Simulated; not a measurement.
Run report: ZnBrF (charge +1), single-point calculation

The run: single-point calculation of ZnBrF, charge +1, multiplicity 2. Method and program: UKS PBE0-DH/STO-3G.

Some settings of this run were made unusual or wrong on purpose. The geometry comes from this level: PBE0-D4/def2-TZVP.

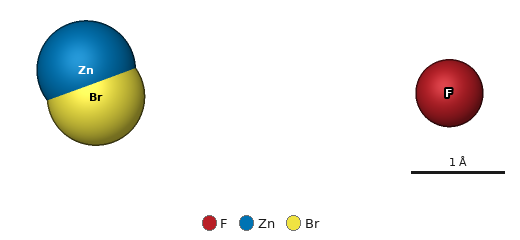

The structure (ball-and-stick view, seen at a tilt). Sticks mark near contacts.

### Outcome

- outcome: converged
- total energy: −111710.2275 eV
- mean-field energy: −111709.9641 eV
- ⟨S²⟩: 1.753
- SCF solution under orbital rotations: stable
- hardware: 4 threads of Arm Neoverse V1, 23 GiB of memory available, shared host
- wall time: 23 s (CPU time 85 s)
- peak memory: 0.32 GiB

This input holds a deliberate fault: two atoms are placed far too close. The program still converged, but the numbers can't be taken as results for the intended system. ⟨S²⟩ is 1.75 against 0.75 for a pure state: the solution is spin-contaminated.

### Input
```yaml
crystal:
  periodic: [false, false, false]
  atoms:
    - {symbol: F, position_ang: [-1.537561, 0.802315, -0.760513]}
    - {symbol: Zn, position_ang: [1.656289, -0.863186, 1.113752]}
    - {symbol: Br, position_ang: [1.656289, -0.913186, 0.813752]}
basis:
  gaussian: {orbitals: STO-3G}
total_charge: 1
magnetization: {spin_polarized: true, initial_magnetization: 1}
hamiltonian: {xc: {name: PBE0-DH}}
```

Launched with:
```bash
dft run in.yaml --threads 4 --pin off --events-out ev --progress --plain --max-ram 10444MiB
```

### What the program printed
```
Functional definition: PBE0-DH
  name "PBE0-DH"
  cite "Brémond & Adamo, J. Chem. Phys. 135, 024106 (2011) doi:10.1063/1.3604569"
  cite "Perdew, Burke & Ernzerhof, Phys. Rev. Lett. 77, 3865 (1996) doi:10.1103/PhysRevLett.77.3865"
  parameter a = 1/2
  parameter c = 1/8
  exchange = (1 - a)*pbe_x + a*exact_x
  correlation = (1 - c)*pbe_c + c*(mp2_os + mp2_ss)
448 factors; integrals over basis functions are off by at most 3.9e-5 eV
mean field evaluation 1: about -111572.0387 eV, gradient 2.5e2 eV
mean field evaluation 2: about -111572.7082 eV, gradient 2.5e2 eV
mean field evaluation 4: about -111659.0621 eV, gradient 9.2e1 eV
mean field evaluation 8: about -111662.8178 eV, gradient 1.6e1 eV
mean field evaluation 16: about -111709.4430 eV, gradient 3.1e0 eV
mean field evaluation 32: about -111709.8482 eV, gradient 1.3e-4 eV
mean field evaluation 64: about -111389.9873 eV, gradient 5.8e2 eV
mean field evaluation 96: about -111709.9735 eV, gradient 7.6e-7 eV
mean field evaluation 128: about -111700.1345 eV, gradient 5.5e1 eV
mean field evaluation 160: about -111709.8424 eV, gradient 4.8e-1 eV
mean field evaluation 192: about -111709.8491 eV, gradient 3.2e-4 eV
mean field evaluation 224: about -111709.9685 eV, gradient 1.0e-1 eV
a density is far from that of the atoms, so the factors are made again for it
530 factors; integrals over basis functions are off by at most 2.3e-5 eV
mean field evaluation 256: about -111709.0212 eV, gradient 9.2e-4 eV
mean field evaluation 288: about -111709.8419 eV, gradient 4.0e-2 eV
mean field evaluation 320: about -111709.9066 eV, gradient 7.9e-2 eV
mean field evaluation 352: about -111709.8395 eV, gradient 3.3e-2 eV
mean field evaluation 384: about -111709.9618 eV, gradient 3.2e-2 eV
mean field evaluation 416: about -111495.8075 eV, gradient 1.1e2 eV
mean field -111709.96407619 eV, -4105.2654600667 hartree, gradient 1.1e-7 eV, S^2 1.752585; 11 other end points of the search recorded, 0 dependent functions left out
15 core orbitals not correlated, not the lowest: weight in the atoms' cores, before any rotation towards them, 0.643 or more for the frozen orbitals, at most 0.345 for the correlated occupied ones
reference -111709.96408428 eV, -4105.2654603639 hartree; 22, 21 occupied and 4, 5 virtual orbitals, 530 factors
second order -2.10764187 eV of doubles, -0.00000000 eV of singles
Total energy: -111710.22753951 eV, -4105.2751421652 hartree
```
